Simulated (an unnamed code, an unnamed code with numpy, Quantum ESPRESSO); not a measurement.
# CdF2: band edges in two programs, part 4 of 4

Aim: do two plane-wave programs agree on the gap, masses and deformation potentials of CdF2?

Quantum ESPRESSO 7.5 and the unnamed code; DFT LDA, scalar-relativistic, plane waves, GBRV ultrasoft pseudopotentials (the session's first sound run).

So far, gap (eV): step 4 (effective masses, Quantum ESPRESSO) 2.91. Also hole density-of-states mass at 300 K (m_e): step 5 (transport from the interpolated bands, Quantum ESPRESSO) 11.2.

**8. Modes, infrared intensities and the static constant, Quantum ESPRESSO**

The dynamical matrix is diagonalised with the sum rule, and the modes' dipoles give the ionic part of the static constant.

File dynmat.in:

```
&input
   fildyn = 'g.dyn'
   asr = 'simple'
   fileig = 'dynmat.eig'
   lperm = .true.
/
```

The run is started by

```bash
$ dynmat.x -in dynmat.in > dynmat.out
```

Numbers of over 12 decimals in the logs are rounded to 6 here.

The log of the run:

```text
[banner, memory and clock lines left out]
Program DYNMAT v.7.5

     Reading Dynamical Matrix from file g.dyn
     ...Force constants read
     ...epsilon and Z* read
     A direction for q was not specified:TO-LO splitting will be absent

     Polarizability (A^3 units)
     multiply by 0.609761 for Clausius-Mossotti correction
         5.710746    0.000000   -0.000000
         0.000000    5.710746    0.000000
         0.000000   -0.000000    5.710746

     IR activities are in (D/A)^2/amu units

# mode   [cm-1]    [THz]      IR
    1     -0.00   -0.0000    0.0000
    2     -0.00   -0.0000    0.0000
    3      0.00    0.0000    0.0000
    4    239.75    7.1875    4.8651
    5    239.75    7.1875    4.8651
    6    239.75    7.1875    4.8651
    7    318.19    9.5392    0.0000
    8    318.19    9.5392    0.0000
    9    318.19    9.5392    0.0000

Electronic dielectric permittivity tensor (relative, adimensional)
         2.919964    0.000000   -0.000000
         0.000000    2.919964    0.000000
         0.000000   -0.000000    2.919964

 ... with zone-center polar mode contributions
         7.749705   -0.000000   -0.000000
        -0.000000    7.749705    0.000000
        -0.000000    0.000000    7.749705

00    -0.000000   0.000000   )
 (  0.702883   0.000000     0.077170   0.000000     0.000000   0.000000   )
 ( -0.702883   0.000000    -0.077170   0.000000     0.000000   0.000000   )
     freq (    9) =       9.539200 [THz] =     318.193478 [cm-1]
 ( -0.000000   0.000000     0.000000   0.000000    -0.000000   0.000000   )
 ( -0.000000   0.000000    -0.000000   0.000000    -0.707107   0.000000   )
 (  0.000000   0.000000     0.000000   0.000000     0.707107   0.000000   )
 **************************************************************************
```

Unit eigenvectors of the mass-weighted matrix after the sum rule; no LO-TO term. Modes at Γ, with each element's share of the kinetic energy:

| mode | frequency (cm⁻¹) | symmetry | Cd % | F % |
| --- | --- | --- | --- | --- |
| 1 | 0.0 | T_1u G_15 G_4- I | 75 | 25 |
| 2 | 0.0 | T_1u G_15 G_4- I | 75 | 25 |
| 3 | 0.0 | T_1u G_15 G_4- I | 75 | 25 |
| 4 | 239.8 | T_1u G_15 G_4- I | 25 | 75 |
| 5 | 239.8 | T_1u G_15 G_4- I | 25 | 75 |
| 6 | 239.8 | T_1u G_15 G_4- I | 25 | 75 |
| 7 | 318.2 | T_2g G_25' G_5+ R | 0 | 100 |
| 8 | 318.2 | T_2g G_25' G_5+ R | 0 | 100 |
| 9 | 318.2 | T_2g G_25' G_5+ R | 0 | 100 |

Each mode apart, no LO-TO term. Lines of the infrared spectrum (strongest = 100):

| position (cm⁻¹) | lines merged | label | IR intensity, relative |
| --- | --- | --- | --- |
| 240 | 3 | T_1u G_15 G_4- I | 100 |
| 318 | 3 | T_2g G_25' G_5+ R | 0.0 |

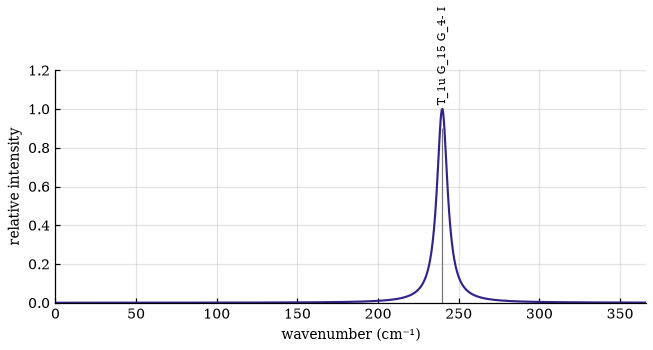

The infrared spectrum, broadened with Lorentzians of width 8 cm⁻¹; bars mark the lines.

ε₀ (ions relaxed, fixed cell):

```
7.75 0.00 0.00
0.00 7.75 0.00
0.00 0.00 7.75
```

**9. Bands over the whole zone, the unnamed code**

This step: DFT LDA, scalar-relativistic, plane waves, PAW (unnamed code).

File input.yaml:

```yaml
crystal:
  lattice:
    - [0.0, 2.653749197, 2.653749197]
    - [2.653749197, 0.0, 2.653749197]
    - [2.653749197, 2.653749197, 0.0]
  atoms:
    - { symbol: Cd, position: [0.0, 0.0, 0.0] }
    - { symbol: F, position: [0.25, 0.25, 0.25] }
    - { symbol: F, position: [0.75, 0.75, 0.75] }
kpoints:
  mp_grid: { grid: [6, 6, 6] }
  band_path:
    path:
      - [[0.0, 0.0, 0.0], [0.5, 0.0, 0.5], [0.625, 0.25, 0.625]]
      - [[0.375, 0.375, 0.75], [0.0, 0.0, 0.0], [0.5, 0.5, 0.5], [0.5, 0.25, 0.75], [0.5, 0.0, 0.5]]
    npoints: 8
hamiltonian:
  xc: lda
scf:
  occupations: { method: gaussian, width: 0.01 }
  n_extra_bands: 9
output:
  eigenvalues: true
  boltztrap: { nscf_kmesh: [18, 18, 18] }
checkpoint:
  read: start.run
  write: ck
  compress: false
  write_wavefunctions: false
  write_every: 100000
```

The run is started by

```bash
$ dft run input.yaml --threads 4 --pin off --max-ram 9216MiB --backend cpu --events-out ev --progress --plain --runs-dir out
```

The log of the run:

```text
scf.n_extra_bands = 9 over 17 filled bands (N_el = 34.0): the run solves 26 bands
Engine: dft, aarch64-unknown-linux-gnu
Pseudopotentials: kind: paw
Pseudopotential: Cd, paw, valence charge 20, recommended cutoff 420 eV (normal), Cd.paw
Pseudopotential: F, paw, valence charge 7, recommended cutoff 420 eV (normal), F.paw
Functional definition: SPW92
  exchange = slater_x
  correlation = pw_c
Crystal: 3 atoms, lattice volume = 37.377 Å³
[...]
--- Band table (eV; the first three rows and the last of 16) ---
  k-point 0: bands = [... 13 lower, 5.5779, 6.3020, 6.3020, 6.3020, 9.6881, 19.2291, 19.2291, 19.2291, ... 5 higher]
  k-point 1: bands = [... 13 lower, 5.4071, 5.9966, 6.2956, 6.2956, 10.7077, 18.1072, 19.6691, 19.6691, ... 5 higher]
  k-point 2: bands = [... 13 lower, 4.9374, 5.0006, 6.3359, 6.3359, 12.6644, 16.6132, 20.6654, 20.6654, ... 5 higher]
  k-point 15: bands = [... 13 lower, 4.3258, 5.8078, 6.0072, 6.6943, 14.8846, 17.3773, 17.9782, 19.5816, ... 5 higher]
[key lines of the parts left out:]
SCF converged after 2 iterations
Free energy (F): -9706.350994 eV
Fermi energy:    8.191226 eV
```

Run time: 2.1 s. Hardware: 4 threads; peak memory 0.33 GiB.

Numbers from this step:

```yaml
free_energy: -9706.3510 eV
energy_per_atom: -3235.4503 eV
gap_on_the_ground_state_mesh: 2.994 eV
direct_gap_on_the_ground_state_mesh: 3.386 eV
```

Electronic bands along the path, in eV, zero at the Fermi level of the run; v1 is the highest filled band, c1 the lowest empty one:

| point | v4 | v3 | v2 | v1 | c1 |
| --- | --- | --- | --- | --- | --- |
| Γ | -2.61 | -1.89 | -1.89 | -1.89 | 1.50 |
| X | -4.63 | -2.10 | -1.57 | -1.57 | 6.63 |
| U | -3.89 | -2.57 | -1.89 | -1.67 | 6.60 |
| jump to K | -3.89 | -2.57 | -1.89 | -1.67 | 6.60 |
| Γ | -2.61 | -1.89 | -1.89 | -1.89 | 1.50 |
| L | -3.56 | -3.56 | -1.82 | -1.82 | 5.81 |
| W | -3.13 | -3.13 | -2.21 | -1.48 | 6.71 |
| X | -4.63 | -2.10 | -1.57 | -1.57 | 6.63 |

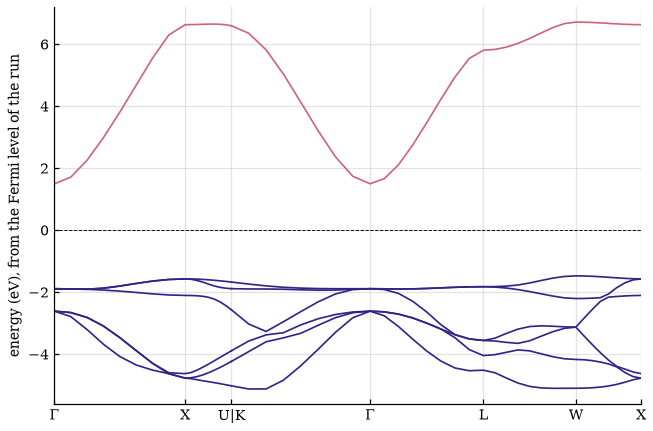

Electronic bands along the path; lines of filled and empty bands in two colours.

The path shows an indirect gap of 2.97 eV (valence top at W, conduction bottom at Γ). The least direct gap is 3.39 eV.

**10. Effective masses, the unnamed code**

input.yaml, the sections that differ from step 9:

```yaml
kpoints:
  mp_grid: { grid: [6, 6, 6] }
output:
  eigenvalues: true
  eigenstates:
    kpoints:
      - [0.0, 0.0, 0.0]
      - [0.0, 0.003378858, 0.003378858]
      - [0.003378858, 0.0, 0.003378858]
      - [0.003378858, 0.003378858, 0.0]
      - [0.002389214, 0.002389214, 0.004778427]
      - [-0.002389214, 0.002389214, 0.0]
      - [0.002389214, 0.004778427, 0.002389214]
      - [-0.002389214, 0.0, 0.002389214]
      [... 151 more points cut here ...]
# crystal, hamiltonian, scf, checkpoint: as in step 9
```

The log of the run:

```text
[...]
Crystal: 3 atoms, lattice volume = 37.377 Å³
Basis set: ecut = 420 eV, 725 PW (Γ)
Bands: 26, of which v1, the nominal top of the filled ones, is band 17 counted from 1 (16 counted from 0)
Symmetry: 48 space group operations
[...]
k-points: 16 of 216
[...]
--- Band table (eV; the first three rows and the last of 16) ---
  k-point 0: bands = [... 13 lower, 5.5779, 6.3020, 6.3020, 6.3020, 9.6881, 19.2291, 19.2291, 19.2291, ... 5 higher]
  k-point 1: bands = [... 13 lower, 5.4071, 5.9966, 6.2956, 6.2956, 10.7077, 18.1072, 19.6691, 19.6691, ... 5 higher]
  k-point 2: bands = [... 13 lower, 4.9374, 5.0006, 6.3359, 6.3359, 12.6644, 16.6132, 20.6654, 20.6654, ... 5 higher]
  k-point 15: bands = [... 13 lower, 4.3258, 5.8078, 6.0072, 6.6943, 14.8846, 17.3773, 17.9782, 19.5816, ... 5 higher]
[key lines of the parts left out:]
SCF converged after 2 iterations
Free energy (F): -9706.350994 eV
Fermi energy:    8.191226 eV
```

The job ended after 1.5 s (4 threads; peak memory 0.31 GiB).

Numbers from this step:

```yaml
gap: 2.972 eV
least_direct_gap_at_the_extrema: 3.386 eV
```

Principal masses from central differences at 0.008 and 0.03 1/Å; none where several bands meet, where no mass tensor could be fitted or where the gap at the point is too small for a parabola. Band extrema:

| band | point | k1 | k2 | k3 | valleys in the zone | degeneracy | E - E_VBM (eV) | direct gap there (eV) | m1 (m_e) | m2 (m_e) | m3 (m_e) | DOS mass of one valley (m_e) | conductivity mass (m_e) | non-parabolicity (1/eV) |
| --- | --- | --- | --- | --- | --- | --- | --- | --- | --- | --- | --- | --- | --- | --- |
| conduction | Γ | 0 | 0 | 0 | 1 | 1 | 2.972 | 3.386 | 0.369 | 0.369 | 0.369 | 0.369 | 0.369 | - |
| valence | W | 0.25 | -0.5 | -0.25 | 6 | 1 | 0 | 8.189 | 2.16 | 2.16 | 6.51 | 3.12 | 2.78 | - |
| valence | Γ | 0 | 0 | 0 | 1 | 3 | -0.4143 | 3.386 | - | - | - | - | - | - |

Cartesian directions of the cell. Directional masses, by row:

| band | point | branch from the edge | offset from the edge (eV) | m along 100 (m_e) | m along 010 (m_e) | m along 001 (m_e) | m along 110 (m_e) | m along 101 (m_e) | m along 011 (m_e) | m along 111 (m_e) |
| --- | --- | --- | --- | --- | --- | --- | --- | --- | --- | --- |
| conduction | Γ | 1 | 0 | 0.369 | 0.369 | 0.369 | 0.369 | 0.369 | 0.369 | 0.369 |
| valence | W | 1 | 0 | 2.16 | 6.53 | 2.16 | 3.24 | 2.16 | 3.24 | 2.78 |
| valence | Γ | 1 | 0 | 18.3 | 18.3 | 18.3 | - | - | - | 18 |
| valence | Γ | 2 | 0 | 6.26 | 6.26 | 6.26 | 5.94 | 5.94 | 5.94 | 18 |
| valence | Γ | 3 | 0 | 6.26 | 6.26 | 6.26 | 4.73 | 4.73 | 4.73 | 3.64 |

The refined gap is 2.972 eV, 22 meV under the value on the ground-state mesh, which misses an extremum.

**11. Transport from the interpolated bands, the unnamed code**

This step: DFT LDA, scalar-relativistic, plane waves, PAW (unnamed code with numpy post-processing).

This step gave:

- hole density-of-states mass at 300 K: 11.1 m_e, all valleys
- electron density-of-states mass at 300 K: 0.374 m_e, all valleys; rough where light
- gap used: 2.972 eV

Mean of the diagonal. Seebeck coefficient against n-type doping:

| n-type doping (cm^-3) | 300 K (μV/K) | 600 K (μV/K) | 900 K (μV/K) |
| --- | --- | --- | --- |
| 1.0e17 | -564 | -655 | -708 |
| 1.0e18 | -367 | -457 | -510 |
| 3.0e18 | -275 | -363 | -416 |
| 1.0e19 | -180 | -263 | -314 |
| 3.0e19 | -107 | -177 | -225 |
| 1.0e20 | -52.2 | -98.9 | -137 |
| 3.0e20 | -26.5 | -52.2 | -76.6 |
| 1.0e21 | -13.2 | -25.4 | - |

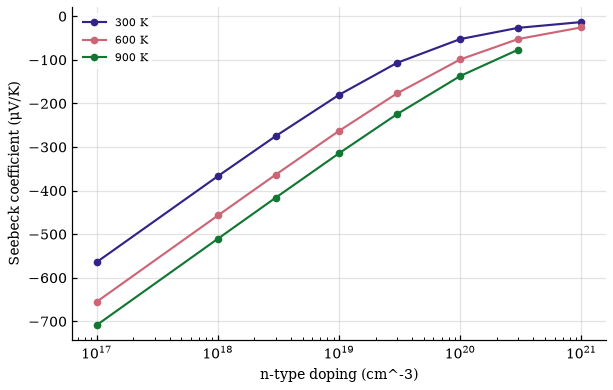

Seebeck coefficient against n-type doping.

Mean of the diagonal. Seebeck coefficient against p-type doping:

| p-type doping (cm^-3) | 300 K (μV/K) | 600 K (μV/K) | 900 K (μV/K) |
| --- | --- | --- | --- |
| 1.0e17 | 1000 | 1076 | 1118 |
| 1.0e18 | 801 | 878 | 919 |
| 3.0e18 | 707 | 783 | 824 |
| 1.0e19 | 603 | 679 | 721 |
| 3.0e19 | 509 | 585 | 626 |
| 1.0e20 | 405 | 481 | 522 |
| 3.0e20 | 312 | 387 | 428 |
| 1.0e21 | 214 | 284 | 325 |

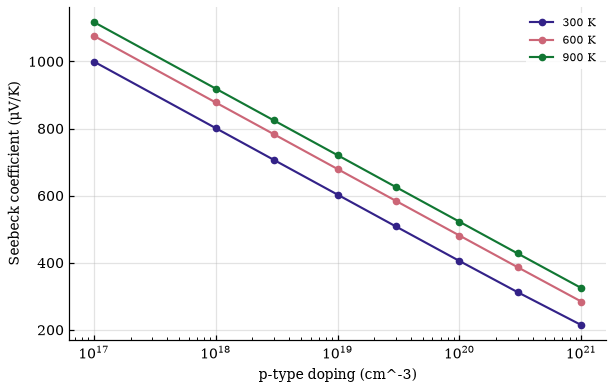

Seebeck coefficient, plotted against p-type doping.

Settings: bands on 18×18×18 points, 1247 star functions (5 a point), sums on 108×108×108; no shift of the gap.

The thermal density-of-states mass of electrons, 0.37 mₑ, agrees with 0.37 mₑ from the curvature and the valley count.

**12. Deformation potentials, the unnamed code**

This step gave:

```
bulk modulus                            : 123.4 GPa
conduction volume potential             : -2.09 eV, from the deepest semicore band
valence volume potential                : 1.5 eV, from the deepest semicore band
C11                                     : 201.5 GPa
C12                                     : 84.3 GPa
C44                                     : 24.6 GPa
effective acoustic potentials           : 2.09 eV, electrons, as the scattering model takes them: the volume part, with a shear part where a uniaxial potential or b and d were obtained; below cubic symmetry the r.m.s. over the strain directions that were run, each counted once
volume deformation potential of the gap : -3.589 eV, dE_gap/dlnV
pressure coefficient of the gap         : 29.1 meV/GPa
```

Central differences at +-0.005; hydro per unit volume strain; trig: xy = yz = xz; mean over a degenerate set; potential at the nuclei: smooth potential under a Gaussian of 0.2 Å, mean over atoms; neither reference gives absolute potentials. Deformation, by row:

| strain | band | point | kx (Å⁻¹) | ky (Å⁻¹) | kz (Å⁻¹) | dE/d(strain), from the electrostatic potential at the nuclei (eV) | the same from the deepest semicore band (eV) | lowest branch less the mean (eV) | highest branch less the mean (eV) |
| --- | --- | --- | --- | --- | --- | --- | --- | --- | --- |
| hydro | conduction | Γ | 0 | 0 | 0 | -4.784 | -2.09 | - | - |
| hydro | valence | W | 0 | 0.592 | -1.184 | -1.195 | 1.5 | - | - |
| zz | conduction | Γ | 0 | 0 | 0 | -4.781 | -2.092 | - | - |
| zz | valence | W | 0 | 0.592 | -1.184 | -1.509 | 1.18 | - | - |
| zz | valence | W | 0 | -1.184 | 0.592 | -0.537 | 2.152 | - | - |
| trig | conduction | Γ | 0 | 0 | 0 | 0.014 | -0.001 | - | - |
| trig | valence | W | 0 | 0.592 | -1.184 | 0.01 | -0.005 | - | - |

One per cent more volume, by uniform scaling, moves the gap of 2.97 eV by -36 meV.

**13. Zone-centre phonons and dielectric response, the unnamed code**

Phonons follow from the second derivative of the energy, found here by linear response.

This step: DFT LDA, scalar-relativistic, plane waves, PAW (unnamed code).

input.yaml, the sections that differ from step 10:

```yaml
scf:
  occupations: { method: fixed }
output:
  eigenvalues: true
phonons:
  method: dfpt
  dielectric: true
  rigid_motions: translations
# crystal, kpoints, hamiltonian: as in step 10
# checkpoint: removed
```

The log of the run:

```text
[...]
Crystal: 3 atoms, lattice volume = 37.377 Å³
Basis set: ecut = 420 eV, 725 PW (Γ), exchange–correlation on 54×54×54 points (8 copies of the dense FFT grid, shifted against one another)
Bands: 21, of which v1, the nominal top of the filled ones, is band 17 counted from 1 (16 counted from 0)
Symmetry: 48 space group operations
k-points: 46 of 216 (irreducible under 4 space group operations, time reversal used)
[...]
optical modes at Γ + LO–TO along q̂ = [1.0000, 0.0000, 0.0000]:
      ω (cm⁻¹)  modes    IR ((D/Å)²/amu)
[...]
optical modes at Γ + LO–TO along q̂ = [0.0000, 1.0000, 0.0000]:
      ω (cm⁻¹)  modes    IR ((D/Å)²/amu)
[...]
387.05      1             4.9148
  optical modes at Γ + LO–TO along q̂ = [0.0000, 0.0000, 1.0000]:
      ω (cm⁻¹)  modes    IR ((D/Å)²/amu)
        233.01      2             9.8297
        315.43      3             0.0000
        387.05      1             4.9148
[key lines of the parts left out:]
SCF converged after 7 iterations
Free energy (F): -9706.350994 eV
Fermi energy:    6.694307 eV
```

Run time: 13 s. Hardware: 4 threads; peak memory 0.5 GiB; 48 s of CPU time.

Numbers from this step:

| Item | Value |
| --- | --- |
| VBM k | -0.5, 0.1667, -0.3333 |
| CBM k | 0, 0, 0 |
| point group | m-3m |

ε∞:

```
2.94 0.00 0.00
0.00 2.94 0.00
0.00 0.00 2.94
```

ε₀ (ions relaxed, fixed cell):

```
8.10 0.00 0.00
0.00 8.10 0.00
0.00 0.00 8.10
```

Born charge (rows field, columns displacement) (e), principal values of the symmetric part by kind of site:

| atom | atoms with these values | low | middle | high | mean |
| --- | --- | --- | --- | --- | --- |
| Cd1 | 1 | 2.46 | 2.46 | 2.46 | 2.46 |
| F2 | 2 | -1.23 | -1.23 | -1.23 | -1.23 |

In full for Cd1:

```
2.46 0.00 0.00
0.00 2.46 0.00
0.00 0.00 2.46
```

The ions raise the dielectric constant from 2.94 to 8.10, as means over the axes. At Γ itself the modes leave out the LO-TO term; with it the longitudinal polar modes lie above their transverse partners.

**14. Outcome**

```json
{
 "gap": "2.91 (Quantum ESPRESSO), 2.97 (unnamed code) eV",
 "electron conductivity mass": "0.366 (Quantum ESPRESSO), 0.369 (unnamed code) mₑ",
 "Seebeck, n-type 1e19 cm⁻³, 300 K": "-179 (Quantum ESPRESSO), -180 (unnamed code) µV/K",
 "Seebeck, p-type 1e19 cm⁻³, 300 K": "604 (Quantum ESPRESSO), 603 (unnamed code) µV/K",
 "volume deformation potential of the gap": "-3.49 (Quantum ESPRESSO), -3.59 (unnamed code) eV",
 "pressure coefficient of the gap": "27.3 (Quantum ESPRESSO), 29.1 (unnamed code) meV/GPa",
 "bulk modulus": "128 (Quantum ESPRESSO), 123 (unnamed code) GPa",
 "C44": "25.9 (Quantum ESPRESSO), 24.6 (unnamed code) GPa",
 "ε∞": "2.92 (Quantum ESPRESSO), 2.94 (unnamed code)",
 "static dielectric constant": "7.75 (Quantum ESPRESSO), 8.10 (unnamed code)"
}
```

What this shows: The gaps differ by 59 meV. Among the quantities of the table that exceed 0.2 in their units, and the masses, the largest relative difference is in the pressure coefficient of the gap (6 %), and the median over these 10 is 2.4 %. The programs use different potentials, which explains part of the differences. Potentials of a single edge depend on each program's reference level, so only differences of edges are ranked here. The runs shown took, of CPU time, 60 s in the unnamed code, on shared hosts. The structure was relaxed in Quantum ESPRESSO beforehand. The strained runs behind the potentials are not shown. Semilocal functionals usually give gaps that are too small, and light masses that are too light along with them. Spin–orbit coupling is left out, which can shift and split bands of the heavier elements. Heavy hole masses rest on level differences of a few meV, which the changing plane-wave count disturbs at this cutoff; they can be off by a quarter.

[Launcher and loader lines and one remark on files are left out of these logs.]

[Logs are printed without paths, hosts, clocks, repeated set-up lines and the standing remarks that a program may print on its own settings, such as how far it seeks lower states.]

[Hosts, paths, dates, database ids (printed as entryN), source tags and the programs' standing remarks are cut or masked in the printed files.]
